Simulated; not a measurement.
# HCl (Fmmm): phonons up a ladder of methods, part 2 of 3

Aim: how much do the phonons of HCl (Fmmm) hang on the functional and the potentials, and what does each cost?

DFT PBEsol, scalar-relativistic, plane waves, PAW (the session's first sound run).

So far. Step 4 (Relaxing to small forces for the phonons): The forces vanish by symmetry and the pressure is -0.001 GPa, within the tolerances set. The cell now holds 21.77 Å³/atom. Within 0.01 Å the structure now has space group I4/mmm, not the Fmmm of the start.

The database entry behind the starting cell is an old determination (1933), so it need not match the best structure at ambient conditions.

## (5) Phonons at this level, level PBEsol, PAW

Phonons at the base level, against which the other rungs are read.

Input file input.yaml:

```yaml
crystal:
  lattice:
    - [0.0, 3.7676014289, 3.7677659897]
    - [1.5335270859, 0.0, 3.7677659897]
    - [1.5335270859, 3.7676014289, 0.0]
  atoms:
    - { symbol: H, position: [0.0, 0.0, 0.0] }
    - { symbol: Cl, position: [0.5, 0.5, 0.5] }
kpoints:
  mp_grid: { grid: [8, 8, 8] }
hamiltonian:
  xc: pbesol
scf:
  occupations: { method: fixed }
output:
  eigenvalues: true
phonons:
  method: dfpt
  dielectric: true
  rigid_motions: translations
  raman: true
  qmesh: [2, 2, 2]
  temperatures: { t_max: 1000, t_step: 50 }
  qpath:
    path:
      - [[0.0, 0.0, 0.0], [-0.49997816, 1.092e-05, -0.49998908], [4.368e-05, 0.50002184, -0.49997816], [0.0, 0.0, 0.0], [0.0, 0.33283312, 0.33283312]]
      - [[4.368e-05, 0.66718872, -0.33281128], [4.368e-05, 0.50002184, -0.49997816]]
      - [[-0.49997816, 1.092e-05, -0.49998908], [-0.49997816, 0.25001092, -0.24998908], [2.184e-05, 0.50001092, 1.092e-05], [0.0, 0.0, 0.0]]
    npoints: 10
```

The run is started by

```console
> dft run input.yaml --threads 4 --pin off --max-ram 7168MiB --backend cpu --events-out ev --progress --plain --runs-dir out
```

Numbers of over 12 decimals in the logs are rounded to 6 here.

The program printed:

```text
Warning: 8 symmetry operations that the atoms keep within the bar at which the run's group was sought (crystal.symmetry.tolerance 1.0e-5, or twice it) were not taken beside the 8 unitary ones that the detection took (of a slab, those that keep its plane). If the more symmetric cell is meant, write the vectors of crystal.lattice to more decimals, or, with the positions in fractional coordinates, give it by lengths and [...]
[...]
Crystal: 2 atoms, lattice volume = 43.538 Å³
Basis set: ecut = 420 eV, 821 PW (Γ), exchange–correlation on 72×72×72 points (8 copies of the dense FFT grid, shifted against one another)
Bands: 8, of which v1, the nominal top of the filled ones, is band 4 counted from 1 (3 counted from 0)
Symmetry: 8 space group operations
k-points: 260 of 512 (irreducible under 1 space group operation, time reversal used)
[...]
SCF iter   1: F=—  HF=-1076.903370 eV  |F-HF|=—  |Δ(HF+E_count)|=         —  Δρ=6.73e-3  dr2=9.04e-3  ethr=1.77e-3  ⟨swp⟩=5.2  Hψ=14813  notcnv=0  defer=476
[...]
SCF iter   7: F=-1076.902002 eV  HF=-1076.902002 eV  |F-HF|=2.05e-12  |Δ(HF+E_count)|=  7.34e-10  Δρ=1.41e-7  dr2=8.48e-12  ethr=1.25e-12  ⟨swp⟩=7.5  Hψ=15597  notcnv=0
SCF 1 converged in 7 iterations: F = -1076.902002 eV  dr2 = 8.48e-12
[...]
NSCF: frozen V_eff on 1 k-points
DFPT response loops at Γ: preconditioner auto → none (the input reference at scf.mixing.eps_inf says where Resta's filter doesn't serve); β = 0.50; Broyden in place of MSR1
── the response to a field inside a basis, on 20×20×20 k-points: an SCF that follows is theirs, and a resumed run solves both again ──
Bands: 5, of which v1, the nominal top of the filled ones, is band 4 counted from 1 (3 counted from 0)
k-points: 4000
[...]
Eigensolver: Dense (4000 Hₖ)
SCF iter   1: F=—  HF=-1076.914074 eV  |F-HF|=—  |Δ(HF+E_count)|=         —  Δρ=7.91e-4  dr2=1.47e-4  ethr=1.00e-1
[...]
SCF iter   5: F=-1076.914029 eV  HF=-1076.914029 eV  |F-HF|=9.21e-11  |Δ(HF+E_count)|=   2.83e-9  Δρ=6.89e-7  dr2=4.41e-11  ethr=2.66e-11
SCF 1 converged in 5 iterations: F = -1076.914029 eV  dr2 = 4.41e-11
[...]
WARN: field response: the Raman tensors and χ⁽²⁾ stand inside a basis, whose 20×20×20 points do not settle the susceptibility there: take them as unconverged, whatever they are read to err by, and compare with a denser kpoints.mp_grid
WARN: field response: inside a basis, on 20×20×20 points, no mesh in reach settles it: take ε∞, Z* and everything formed from them with what they may err, as stated (eps_inf_uncertainty, zstar_uncertainty_e), and compare with field_mesh: kpoints on a denser kpoints.mp_grid
WARN: field response: ε∞ stands inside a basis, on 20×20×20 points; the force constants stand on the 8×8×8 k-mesh, whose period is 9.34 times the interband length at k = (0.0000, -0.5000, -0.5000), direct gap 3.367 eV, under 14: take them and everything formed from them as unconverged, and compare with a denser kpoints.mp_grid
[...]
SCF converged after 7 iterations
Free energy (F): -1076.902002 eV
[...]
Internal energy: -1076.902002 eV  (E = F + TS)
E sigma→0 (E₀):  -1076.902002 eV
Fermi energy:    -2.491264 eV
[...]
--- Band table (eV; the first three rows and the last of 260) ---
[...]
--- Phonons (Γ-DFPT): 6 representative perturbations + reference, on 260 of 512 k-points (Σ response iterations 24) ---
  k mesh reduced under 1 symmetry operation, with k and −k counted as one. Each operation leaves every solved perturbation unchanged. A smaller set is not considered because the run solves the response to a homogeneous field
  ASR residual: 1.948e-4 → 0.000e0 eV/Å²; symmetrization residual: 6.526e-7 eV/Å²
  ASR residual per site (eV/Å²): 7.18e-5 1.95e-4
  Γ frequencies (cm⁻¹): -1973.84 -910.99 -910.98 0.00 0.00 0.00
  ε∞ (high-frequency dielectric tensor):
        7.553648    -0.000000    -0.000000
       -0.000000     1.886252     0.000000
       -0.000000     0.000000     1.886216
  softest optical mode at Γ: -1973.84 cm⁻¹; the repairs (sum rule, projections) moved no ω² at Γ by more than (4.52 cm⁻¹)²
  Born effective charges Z* (e; rows j = field, columns β = displacement):
    site 0:
         6.12233   -0.00000    0.00000
         0.00000    0.25481    0.00000
        -0.00000    0.00000    0.25505
    site 1:
        -6.12233    0.00000   -0.00000
        -0.00000   -0.25481   -0.00000
         0.00000   -0.00000   -0.25505
  Z* charge neutrality: 2.958e-2 e pre-enforcement
  solved inside a basis spanned on kpoints, on 20×20×20 k-points transformed towards the longest dipole, which do not settle them: ε∞ is read to err by 1.6e-1, Z* by 2.6e-1 e (field_mesh: kpoints solves on kpoints); Z* is corrected for what the basis lacks
  Raman tensors (in the event stream and the table raman_tensors.tsv): an entry may err by 1.2e-3 Å², one of the second-order susceptibility by 1.1e-19 pm/V (basis, points and sum rule); their sum over the sites missed zero by 2.239e-20 Å² ahead of its enforcement
  optical modes at Γ without the LO–TO term, one row a degenerate level:
      ω (cm⁻¹)  modes    IR ((D/Å)²/amu)  static Raman (Å⁴/amu)  depolarisation
      -1973.84      1           882.2910                 0.0000               —
       -910.99      1             1.5283                 0.0000               —
       -910.98      1             1.5312                 0.0000               —
  optical modes at Γ + LO–TO along q̂ = [1.0000, 0.0000, 0.0000]:
      ω (cm⁻¹)  modes    IR ((D/Å)²/amu)  static Raman (Å⁴/amu)  depolarisation
       -910.99      1             1.5283                 0.0000               —
       -910.98      1             1.5312                 0.0000               —
       1351.26      1           882.2910                 0.0000               —
  optical modes at Γ + LO–TO along q̂ = [0.0000, 1.0000, 0.0000]:
      ω (cm⁻¹)  modes    IR ((D/Å)²/amu)  static Raman (Å⁴/amu)  depolarisation
      -1973.84      1           882.2910                 0.0000               —
       -910.98      1             1.5312                 0.0000               —
       -888.93      1             1.5283                 0.0000               —
  optical modes at Γ + LO–TO along q̂ = [0.0000, 0.0000, 1.0000]:
      ω (cm⁻¹)  modes    IR ((D/Å)²/amu)  static Raman (Å⁴/amu)  depolarisation
      -1973.84      1           882.2910                 0.0000               —
       -910.99      1             1.5283                 0.0000               —
       -888.89      1             1.5312                 0.0000               —
--- Phonons (arbitrary-q DFPT): 5 irreducible q on the 2×2×2 mesh ---
  q = [0.0000, 0.0000, 0.0000] (star 1, of the zone-centre solve; hermiticity 6.33e-8, symmetrization 2.23e-8): -1973.84 -910.99 -910.98 -0.00 0.00 0.00
  q = [0.0000, 0.0000, -0.5000] (star 4, 6 solved perturbations on 260 of 512 k-point pairs; hermiticity 1.56e-8, symmetrization 3.54e-15): -165.11 -164.67 455.54 647.55 653.25 1868.85
[...]
sum rule: each row above includes the acoustic sum rule's correction from the zone centre's row sums; it moved no ω² by more than (4.40 cm⁻¹)²
  mesh force constants: q→R imaginary residual 1.32e-48; ASR residual 1.948e-4 → 0.000e0 eV/Å²; symmetrization residual 1.421e-14 eV/Å²
  interpolated dispersion: 84 rows × 6 modes
  density of states and harmonic sums: on the 24×24×24 q-mesh, interpolated from the force constants of a 2×2×2 supercell (with the dipole–dipole term)
  largest difference from the sums on the solved wave vectors: F 1.43e-1 eV, S 2.17e-4 and C_V 7.94e-5 eV/K
  zero-point energy: 0.120363 eV/cell   skipped modes (ω ≤ 0): 4576, of them read as no rigid motion or as one in doubt: 4573 (2.288e0 modes/cell left out, lowest -1973.85 cm⁻¹)   left out of the sums: 3.81e-1 of the cell's modes: C_V's classical limit lies that fraction below 3 k_B per atom; for a crystal, a wire or a layer, F and S can be off by more, and a phonons.interpolated_qmesh denser along its periods is the remedy for the sampling
```

Elapsed: 15 min, on 4 threads of Arm Neoverse V2, shared host; peak memory 5.8 GiB.

The column dr2 measures how far the density is from self-consistency, as an energy; F and HF (Harris–Foulkes) agree once it is small.

Numbers from this step:

| Property | Result |
| --- | --- |
| sum-rule residual before enforcement | 1.95e-4 eV/Å² |
| miss of the charge sum rule | 0.02958 e |
| estimated error of the dielectric tensor | 0.1595 |
| estimated error of the Born charges | 0.2597 e |
| lowest frequency on the path | -1974 cm⁻¹ |
| point group | mmm |
| highest frequency on the path or at a solved wavevector | 1945 cm⁻¹ |
| highest optical mode at the zone centre (no LO-TO term) | -911.0 cm⁻¹ |
| lowest optical zone-centre mode | -1974 cm⁻¹ |
| mean high-frequency dielectric constant | 3.775 |
| largest Born charge (third of the trace) | 2.211 e |
| top of the zone-centre spectrum with the field | 1351 cm⁻¹ |
| lowest mode on the q mesh (acoustic modes at Γ apart) | -1974 cm⁻¹ |

Without the LO-TO term. Patterns of degenerate modes are one choice out of their space. Modes at Γ, with each element's share of the kinetic energy (negative means imaginary):

```tsv
mode	frequency (cm⁻¹)	symmetry	H %	Cl %
1	-1973.8	B3u	97	3
2	-911.0	not assigned	97	3
3	-911.0	not assigned	97	3
4	0.0	acoustic	3	97
5	0.0	acoustic	3	97
6	0.0	acoustic	3	97
```

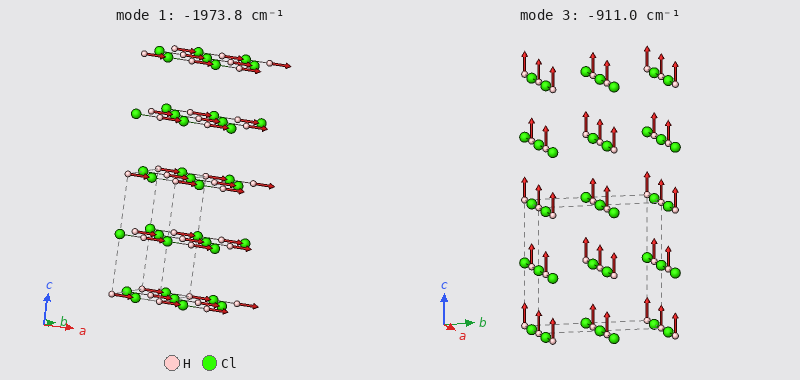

Displacement patterns of modes 1 and 3 at Γ; arrows are exaggerated. 2×1×2 conventional cells are drawn. Some periodic images of atoms are drawn too.

Interpolated from a 2×2×2 q mesh, rough between the solved points, with the LO-TO term (at Γ the limit along the path; where Γ stands inside the path, tables give the limit on arrival). The phonon branches at the labelled points (cm⁻¹):

```tsv
point	branch 1	branch 2	branch 3	branch 4	branch 5	branch 6
Γ	-1974	-911	-889	0	0	0
X	-1974	-913	-889	-6	28	36
M	-1974	-897	-897	36	36	40
Γ	-1974	-911	-889	0	0	0
Z	-228	-228	309	386	386	1786
jump to Z0	-228	-228	309	386	386	1786
M	-1974	-897	-897	36	36	40
jump to X	-1974	-913	-889	-6	28	36
P	-165	-165	455	650	650	1868
N	-165	-165	456	648	653	1869
Γ	-913	-911	0	0	0	1182
```

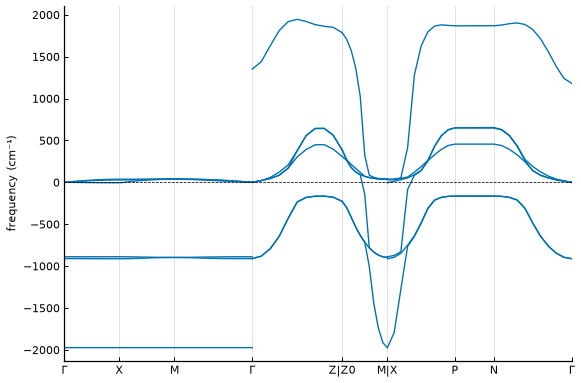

Phonon branches along the path.

Optical modes at the zone centre, without and with the macroscopic field of the longitudinal modes; each column is sorted by frequency, so a row need not hold one and the same mode. Modes with and without the field, by row:

```tsv
rank among optical modes	no field (cm⁻¹)	q along (1, 0, 0) (cm⁻¹)	q along (0, 1, 0) (cm⁻¹)
1	-1974	-911	-1974
2	-911	-911	-911
3	-911	1351	-888.9
```

High-frequency dielectric tensor, which the program warns is not settled by the k meshes in reach. Tensor:

```tsv
	x	y	z
x	7.554	0	0
y	0	1.886	0
z	0	0	1.886
```

Born charge (rows field, columns displacement) (e), principal values of the symmetric part by kind of site:

```tsv
atom	atoms with these values	low	middle	high	mean
H1	1	0.25	0.26	6.12	2.21
Cl2	1	-6.12	-0.26	-0.25	-2.21
```

In full for H1:

```
6.12 0.00 0.00
0.00 0.25 0.00
0.00 0.00 0.26
```

Acoustic zeros apart, the lowest mode solved is imaginary, 1973.8i cm⁻¹, so the energy falls along it.

The log warns of the k mesh: “the force constants stand on the 8×8×8 k-mesh, whose period is 9.34 times the interband length at k = (0.0000, -0.5000, -0.5000), direct gap 3.367 eV, under 14: take them and everything formed from them as unconverged”.

## (6) Relaxation at the next level, level LDA, PAW

LDA is the simplest rung. It overbinds, so a smaller cell is to be expected. The cell is relaxed at this level first, starting from the base cell; the level goes from PBEsol, PAW to LDA, PAW.

This step: DFT LDA, scalar-relativistic, plane waves, PAW.

input.yaml, the sections that differ from step 5:

```yaml
hamiltonian:
  xc: lda
output:
  forces: true
  stress: true
  eigenvalues: true
relax:
  adjacent_minimum: "off"
  f_tol: 0.001
  max_steps: 60
  cell: { stress_tol: 0.01 }
# crystal, kpoints, scf: as in step 5
# phonons: removed
```

The program printed:

```text
[...]
Crystal: 2 atoms, lattice volume = 43.538 Å³
Basis set: ecut = 420 eV, 821 PW (Γ)
Bands: 8, of which v1, the nominal top of the filled ones, is band 4 counted from 1 (3 counted from 0)
Symmetry: 8 space group operations
[...]
k-points: 95 of 512
[...]
P = ⅓ Tr σ = -0.0001 GPa (-0.001 kbar)
--- Band table (eV; the first three rows and the last of 95) ---
[...]
--- Relaxed structure (8 steps of the walk, 8 accepted, 2 SCFs on fresh bases) ---
[...]
cell:  # Å, volume = 32.7615 Å³
    - [0, 3.271663, 3.271658]
    - [1.530374, 0, 3.271658]
    - [1.530374, 3.271663, 0]
  atoms:
    - { symbol: H, position: [0, 0, 0] }
    - { symbol: Cl, position: [0.500000, 0.500000, 0.5] }
[key lines of the parts left out:]
SCF converged after 6 iterations
Free energy (F): -1060.108331 eV
Fermi energy:    -0.444873 eV
```

Run time: 5.7 s. Hardware: 4 threads; peak memory 0.32 GiB; 20 s of CPU time.

Relaxation path:

```tsv
step	energy less that of the first step (eV)	largest force component (eV/Å)	pressure (GPa)	volume (Å³)
1	0.0000	0.0000	-0.77	43.54
2	-0.0076	0.0000	-0.61	42.01
3	-0.0279	0.0000	-0.32	37.82
4	-0.0417	0.0000	-0.01	33.98
5	-0.0430	0.0000	-0.04	33.06
6	-0.0431	0.0000	0.00	32.92
7	-0.0431	0.0000	0.00	32.90
8*	-0.0414	0.0000	-0.02	32.90
9	-0.0415	0.0000	0.00	32.76
10*	-0.0415	0.0000	0.00	32.76
```

Relaxation steps marked * repeat the geometry before them on a plane-wave basis chosen anew for their cell, so energy and pressure can jump there.

The run keeps the 8 symmetry operations that it works with, so distortions that break them were not tested.

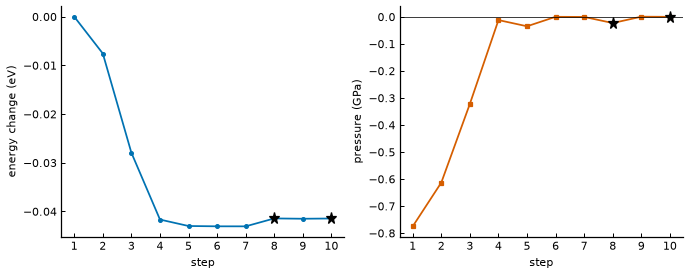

Energy and pressure along the relaxation. Stars mark steps on a basis chosen anew.

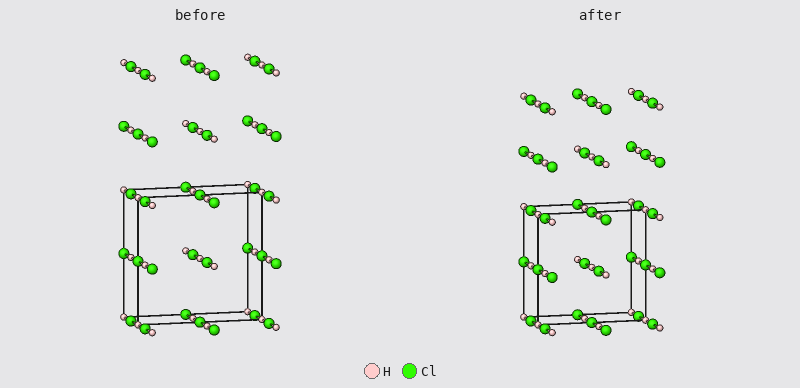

The structure before and after the relaxation, drawn at the same scale.

```tsv
cell as run	before	after	change
a (Å)	5.328	4.627	-13.2 %
b (Å)	4.068	3.612	-11.2 %
c (Å)	4.068	3.612	-11.2 %
α (°)	81.83	79.66	-2.7 %
β (°)	49.09	50.17	+2.2 %
γ (°)	49.08	50.17	+2.2 %
volume (Å³/atom)	21.77	16.38	-24.8 %
```

Final coordinates:

```xyz
2
Lattice="0.0000 3.2717 3.2717 1.5304 0.0000 3.2717 1.5304 3.2717 0.0000" Properties=species:S:1:pos:R:3 pbc="T T T"
H     0.0000    0.0000    0.0000
Cl    1.5304    3.2717    3.2717
```

Numbers from this step:

```yaml
pressure: -1.33e-4 GPa
gap_on_the_k_mesh: 2.337 eV
volume_per_atom: 16.38 Å³
direct_gap_on_mesh: 2.741 eV
```

The volume is 16.38 Å³/atom, -24.8 % against the base level.

The cell shrank by 24.8 % in volume.

## (7) Phonons at this level, level LDA, PAW

Phonons at this level's own cell.

Input file input.yaml:

```yaml
crystal:
  lattice:
    - [0.0, 3.271663167, 3.2716584761]
    - [1.5303742453, 0.0, 3.2716584761]
    - [1.5303742453, 3.271663167, 0.0]
  atoms:
    - { symbol: H, position: [0.0, 0.0, 0.0] }
    - { symbol: Cl, position: [0.5, 0.5, 0.5] }
kpoints:
  mp_grid: { grid: [8, 8, 8] }
hamiltonian:
  xc: lda
scf:
  occupations: { method: fixed }
output:
  eigenvalues: true
phonons:
  method: dfpt
  dielectric: true
  rigid_motions: translations
  raman: true
  qmesh: [2, 2, 2]
  temperatures: { t_max: 1000, t_step: 50 }
  qpath:
    path:
      - [[0.0, 0.0, 0.0], [0.49999928, 0.49999964, -3.6e-07], [-1.43e-06, 0.49999928, -0.50000072], [0.0, 0.0, 0.0], [0.0, -0.35940288, -0.35940288]]
      - [[-1.43e-06, 0.35940216, -0.64059784], [-1.43e-06, 0.49999928, -0.50000072]]
      - [[0.49999928, 0.49999964, -3.6e-07], [0.49999928, 0.24999964, -0.25000036], [-7.2e-07, -3.6e-07, -0.50000036], [0.0, 0.0, 0.0]]
    npoints: 10
```

The program printed:

```text
Warning: crystal.lattice, of which some number shows no typed digit to judge by, misses the space group found at crystal.symmetry.tolerance 1.0e-5 by more than rounding, which is why this is a warning: the operation that it misses by the most changes a squared length by the fraction 2.87e-6, and from 1e-6 on that is taken for a strain and not for rounding. The run uses the lattice that is a stretch of the typed one,  [...]
[...]
-882.62      1             1.9891                 0.0000               —
--- Phonons (arbitrary-q DFPT): 4 irreducible q on the 2×2×2 mesh ---
[...]
q = [0.0000, 0.0000, -0.5000] (star 4, 4 solved perturbations in 820 linear systems a pass and spin channel, the states on 260 of 512 k-point pairs; hermiticity 1.28e-9, symmetrization 6.07e-15): -151.70 -151.66 455.19 605.79 618.29 1894.08
[...]
interpolated dispersion: 84 rows × 6 modes
[...]
[key lines of the parts left out:]
SCF converged after 7 iterations
Free energy (F): -1060.108331 eV
Fermi energy:    -0.444876 eV
```

Elapsed: 4.9 min, on 4 threads; peak memory 3.7 GiB.

The highest optical mode at the zone centre (no LO-TO term) is -913.6 cm⁻¹, -2.6 cm⁻¹ against the base run, at a volume -24.8 % from the base. Acoustic zeros apart, the lowest mode solved is imaginary, 1877.7i cm⁻¹, so the energy falls along it.

The log warns of the k mesh: “the force constants stand on the 8×8×8 k-mesh, whose period is 9.28 times the interband length at k = (0.0000, -0.5000, -0.5000), direct gap 3.335 eV, under 14: take them and everything formed from them as unconverged”.

## (8) Relaxation at the next level, level PBE, PAW

PBE is the common GGA; it tends to give cells a little large. The cell is relaxed at this level first, starting from the base cell; the level goes from PBEsol, PAW to PBE, PAW.

This step: DFT PBE, scalar-relativistic, plane waves, PAW.

Input file input.yaml:

```yaml
crystal:
  lattice:
    - [0.0, 3.7676014289, 3.7677659897]
    - [1.5335270859, 0.0, 3.7677659897]
    - [1.5335270859, 3.7676014289, 0.0]
  atoms:
    - { symbol: H, position: [0.0, 0.0, 0.0] }
    - { symbol: Cl, position: [0.5, 0.5, 0.5] }
kpoints:
  mp_grid: { grid: [8, 8, 8] }
hamiltonian:
  xc: pbe
scf:
  occupations: { method: fixed }
output:
  forces: true
  stress: true
  eigenvalues: true
relax:
  adjacent_minimum: "off"
  f_tol: 0.001
  max_steps: 60
  cell: { stress_tol: 0.01 }
```

The program printed:

```text
[...]
Crystal: 2 atoms, lattice volume = 43.538 Å³
Basis set: ecut = 420 eV, 821 PW (Γ), exchange–correlation on 72×60×60 points (8 copies of the dense FFT grid, shifted against one another)
Bands: 8, of which v1, the nominal top of the filled ones, is band 4 counted from 1 (3 counted from 0)
Symmetry: 8 space group operations
[...]
k-points: 95 of 512
[...]
P = ⅓ Tr σ = 0.0031 GPa (0.031 kbar)
--- Band table (eV; the first three rows and the last of 95) ---
[...]
--- Relaxed structure (9 steps of the walk, 9 accepted, 2 SCFs on fresh bases) ---
[...]
cell:  # Å, volume = 52.4309 Å³
    - [0, 4.127245, 4.127214]
    - [1.539005, 0, 4.127214]
    - [1.539005, 4.127245, 0]
  atoms:
    - { symbol: H, position: [0, 0, 0] }
    - { symbol: Cl, position: [0.500000, 0.500000, 0.5] }
[key lines of the parts left out:]
SCF converged after 6 iterations
Free energy (F): -1095.747648 eV
Fermi energy:    -3.512581 eV
```

Run time: 7.5 s. Hardware: 4 threads; peak memory 0.34 GiB; 27 s of CPU time.

Relaxation path:

```tsv
step	energy less that of the first step (eV)	largest force component (eV/Å)	pressure (GPa)	volume (Å³)
1	0.0000	0.0000	0.55	43.54
2	-0.0015	0.0000	0.31	44.30
3	-0.0040	0.0000	-0.11	47.04
4	-0.0048	0.0000	0.06	48.37
5	-0.0048	0.0000	0.02	49.77
6	-0.0047	0.0000	0.00	50.05
7*	-0.0073	0.0000	0.04	50.05
8	-0.0073	0.0000	0.01	51.55
9	-0.0071	0.0000	0.00	52.33
10	-0.0071	0.0000	0.00	52.43
11*	-0.0077	0.0000	0.00	52.43
```

Relaxation steps marked * repeat the geometry before them on a plane-wave basis chosen anew for their cell, so energy and pressure can jump there.

The run keeps the 8 symmetry operations that it works with, so distortions that break them were not tested.

```tsv
conventional cell, symmetrised	before	after	change
a (Å)	5.328	5.837	+9.5 %
b (Å)	5.328	5.837	+9.5 %
c (Å)	3.067	3.078	+0.4 %
volume (Å³/atom)	21.77	26.22	+20.4 %
```

Final coordinates:

```xyz
2
Lattice="0.0000 4.1272 4.1272 1.5390 0.0000 4.1272 1.5390 4.1272 0.0000" Properties=species:S:1:pos:R:3 pbc="T T T"
H     0.0000    0.0000    0.0000
Cl    1.5390    4.1272    4.1272
```

The volume is 26.22 Å³/atom, +20.4 % against the base level.

The cell grew by 20.4 % in volume.

(Continued in part 3 of 3.)

[Logs are printed without paths, hosts, clocks, repeated set-up lines and the standing remarks that a program may print on its own settings, such as how far it seeks lower states.]

[Hosts, paths, dates, database ids (printed as entryN), source tags and the programs' standing remarks are cut or masked in the printed files.]
